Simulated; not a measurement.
# AlRu: single-point calculation

- system: AlRu (Pm-3m, 2 atoms in the cell)
- method: DFT PBEsol, scalar-relativistic, plane waves, PAW, PAW set soft_1, no spin polarisation

The structure derives from an entry of the Crystallography Open Database. Figures and captions count atoms from 1; the log counts them from 0 in places.

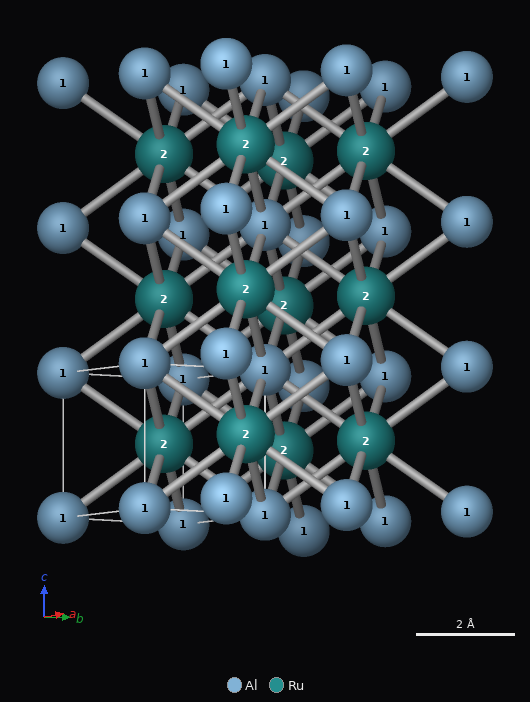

*The structure as given in the input (ball-and-stick view of the cell of the calculation, repeated 2 × 2 × 3, seen at an oblique angle; atoms are numbered from 1 in the order of the input). An atom can appear more than once, as a periodic image.*

### The input
```yaml
crystal:
  lattice:
    - [2.9916, 0.0, 0.0]
    - [0.0, 2.9916, 0.0]
    - [0.0, 0.0, 2.9916]
  atoms:
    - { symbol: Al, position: [0.0, 0.0, 0.0] }
    - { symbol: Ru, position: [0.5, 0.5, 0.5] }
basis:
  ecutwfc: 420
kpoints:
  mp_grid: { grid: [6, 6, 6] }
hamiltonian:
  xc: pbesol
  pseudopotentials: { kind: paw, paw: { folder: soft_1 } }
scf:
  occupations: { method: gaussian, width: 0.1 }
output:
  forces: true
  stress: true
  eigenvalues: true
```

Hardware: 1 thread of Arm Neoverse V2, 24 GiB of memory available, shared host.

Command:
```bash
dft run input.yaml --threads 1 --pin off --max-ram 3072MiB --backend cpu --events-out ev --progress --plain --runs-dir out
```

### Output
```
Warning: [file] the record states the generating functional pbe (its physics header spells it `PBE`), which answers neither for hamiltonian.xc's functional nor for the pbesol family's — results may be inconsistent (PPs are generated against a specific XC)
Warning: [file] the record states the generating functional pbe (its physics header spells it `PBE`), which answers neither for hamiltonian.xc's functional nor for the pbesol family's — results may be inconsistent (PPs are generated against a specific XC)
Engine: dft, aarch64-unknown-linux-gnu
Pseudopotentials: kind: paw
Pseudopotential: Al, paw, valence charge 3, recommended cutoff 420 eV (normal), [file]
Pseudopotential: Ru, paw, valence charge 16, recommended cutoff 420 eV (normal), [file]
Functional definition: PBEsol
  exchange = pbesol_x
  correlation = pbesol_c
Crystal: 2 atoms, lattice volume = 26.774 Å³
Basis set: ecut = 420 eV, 485 PW (Γ), exchange–correlation on 40×40×40 points (8 copies of the dense FFT grid, shifted against one another)
Bands: 14, of which v1, the nominal top of the filled ones, is band 10 counted from 1 (9 counted from 0)
Symmetry: 48 space group operations
Space group: Pm-3m (ITA 221), of the structure as read, at distance tolerance 3.0e-5 Å
k-points: 20 of 216
Non-local potential: Al, projectors of the file, l = 0: 2, l = 1: 2, l = 2: 1
Non-local potential: Ru, projectors of the file, l = 0: 3, l = 1: 2, l = 2: 2, l = 3: 1
PAW form: soft (Blöchl's): semilocal exchange-correlation on the pseudo side does not see the compensation charge
PAW frozen core: Al, regenerated for the run's functional, and the local potential with it (the file was generated under x = pbe(κ = 0.804, μ = 0.2195149727645171), c = pbe(β = 0.06672455060314922))
PAW frozen core: Ru, regenerated for the run's functional, and the local potential with it (the file was generated under x = pbe(κ = 0.804, μ = 0.2195149727645171), c = pbe(β = 0.06672455060314922))
PAW one-centre angular grid: Al, 110 points (default); XC on 64 Gauss nodes
PAW one-centre angular grid: Ru, 590 points (default); XC on 64 Gauss nodes
Initial density: superposition of atomic densities (chi_scale 0.1, normalization cell, long waves kept (reshape's long-wave potential 0.00 eV rms))
Initial wavefunctions: pseudopotential atomic-orbital guess
Functional: x = pbesol(κ = 0.804, μ = 0.12345679012345678), c = pbesol(β = 0.046)
SCF iter   1: F=—  HF=-6343.374800 eV  |F-HF|=—  |Δ(HF+E_count)|=         —  Δρ=1.16e-1  dr2=4.39e0  ethr=3.10e-3  ⟨swp⟩=5.0  Hψ=1392  notcnv=0
preconditioner: auto → none  [metal: Δε(μ)=0.012 eV  Ē_g=8.790 eV  σ=0.100 eV  W_gap=0.07  n_scr=6 (ndim 8)  ℏωp=23.8 eV  f_vac=0.000  D(μ)=2.63/eV (n_scr^D=32)  sad-step TF]
SCF iter   2: F=—  HF=-6342.759767 eV  |F-HF|=—  |Δ(HF+E_count)|=   6.15e-1  Δρ=7.09e-2  dr2=1.71e0  ethr=3.10e-3  ⟨swp⟩=2.8  Hψ=614  notcnv=0  defer=6
SCF iter   3: F=—  HF=-6342.359543 eV  |F-HF|=—  |Δ(HF+E_count)|=   4.00e-1  Δρ=9.10e-3  dr2=3.17e-2  ethr=3.10e-3  ⟨swp⟩=2.2  Hψ=466  notcnv=0  defer=6
SCF iter   4: F=—  HF=-6342.352883 eV  |F-HF|=—  |Δ(HF+E_count)|=   6.66e-3  Δρ=1.78e-3  dr2=9.72e-4  ethr=1.67e-4  ⟨swp⟩=1.2  Hψ=433  notcnv=0  defer=5
SCF iter   5: F=—  HF=-6342.352660 eV  |F-HF|=—  |Δ(HF+E_count)|=   2.23e-4  Δρ=2.18e-4  dr2=1.42e-5  ethr=5.12e-6  ⟨swp⟩=2.0  Hψ=333  notcnv=0  defer=5
SCF iter   6: F=—  HF=-6342.352674 eV  |F-HF|=—  |Δ(HF+E_count)|=   1.34e-5  Δρ=1.83e-5  dr2=9.14e-8  ethr=5.26e-10  ⟨swp⟩=5.7  Hψ=1448  notcnv=0
SCF iter   7: F=-6342.352674 eV  HF=-6342.352674 eV  |F-HF|=3.06e-10  |Δ(HF+E_count)|=   1.81e-8  Δρ=1.28e-6  dr2=4.17e-10  ethr=4.81e-10  ⟨swp⟩=2.0  Hψ=917  notcnv=0
SCF 1 converged in 7 iterations: F = -6342.352674 eV  dr2 = 4.17e-10
  greatest PAW one-centre occupation: 1.000 electrons in one spin orbital (limit 2), on the Ru atom at site 1 (counted from 0), in its partial waves of l = 0
SCF converged after 7 iterations
Free energy (F): -6342.352674 eV
Harris-Foulkes:  -6342.352674 eV  (|F-HF|=3.06e-10)
Internal energy: -6342.340415 eV  (E = F + TS)
E sigma→0 (E₀):  -6342.346545 eV
Entropy (-TS):   -0.012259 eV (-6.129 meV/atom)
Fermi energy:    15.751451 eV
--- Per-component energies (eV) ---
  E_band       = -124.035996
  E_kinetic    = 487.609792
  E_local      = -1811.969955  (includes V_loc(G=0)·N_el)
  E_nonlocal   = 427.243888
  E_hartree    = 655.892154
  E_xc         = -208.128569
  E_vxc        = -245.977571  (∫ρ·V_xc dr)
  E_paw        = -3898.437026  (= ΣΔE_a)
  E_vpaw       = -292.726363  (= ΣTr[D̂ρ^β])
  E_aug_tail   = 0.000640  (compensation charges beyond the density's cutoff)
  E_ewald      = -1994.823776
  E_core_change = 0.272436  (= ΣΔE_core)
  E_smearing   = -0.012259  (= −TS)
  E_closure    = -0.000000  (closes the sum)
  Σ components = -6342.352674   (vs F -6342.352674, Δ=0.00e0)
--- Forces (eV/Å), atoms counted from 1 ---
  atom   1  Al    -0.00000000     0.00000000    -0.00000000
  atom   2  Ru     0.00000000    -0.00000000     0.00000000
  max |Σ_I F_I| component: 5.96e-29 eV/Å
--- Stress (GPa, compression-positive) ---
       -3.386156       0.000000       0.000000
       -0.000000      -3.386156       0.000000
        0.000000      -0.000000      -3.386156
  P = ⅓ Tr σ = -3.3862 GPa (-33.862 kbar)
--- Band table (eV; the first three rows and the last of 20) ---
  k-point 0: bands = ["-55.8597", "-25.8244", "-25.8244", "-25.8244", "6.2076", "12.2975", "12.2975", "16.0538", "16.0538", "16.0538", "21.9379", "21.9379", "21.9379", "26.8301"]
  k-point 1: bands = ["-55.8558", "-25.8774", "-25.8199", "-25.8199", "6.7315", "12.4291", "12.4764", "15.4866", "15.4866", "16.1156", "20.0753", "22.9073", "22.9073", "25.7848"]
  k-point 2: bands = ["-55.8479", "-25.9824", "-25.8110", "-25.8110", "8.1791", "12.0116", "12.8738", "14.6229", "14.6229", "16.2430", "18.3468", "24.0634", "24.9830", "24.9830"]
  k-point 19: bands = ["-55.8134", "-25.9853", "-25.9853", "-25.9853", "11.2431", "11.2431", "11.2431", "17.5071", "17.5071", "18.4673", "19.9780", "19.9780", "19.9780", "24.4322"]
```

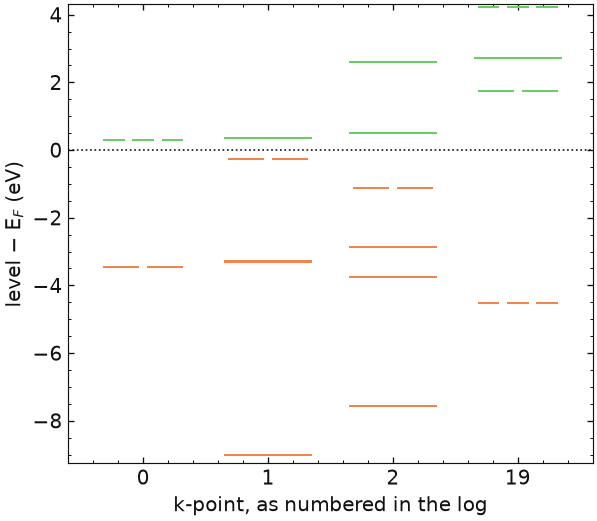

*Kohn–Sham levels near the Fermi level (dotted) at the few k-points that the log prints; levels within 0.02 eV of each other stand side by side.*

The system is metallic on the full mesh.

### Summary

| quantity | value |
| --- | --- |
| outcome | converged |
| space group (tolerance 0.01 Å) | Pm-3m (221) |
| electrons treated | 19 |
| free energy | −6342.3527 eV |
| Fermi energy | 15.751 eV |
| gap on the k-point mesh | none (metallic) |
| pressure | −3.39 GPa |
| largest force (length of the vector) | under 0.001 eV/Å |
| wall time | 0.71 s |
| peak memory | 0.25 GiB |

The program warns: the PAW datasets were made with another functional.
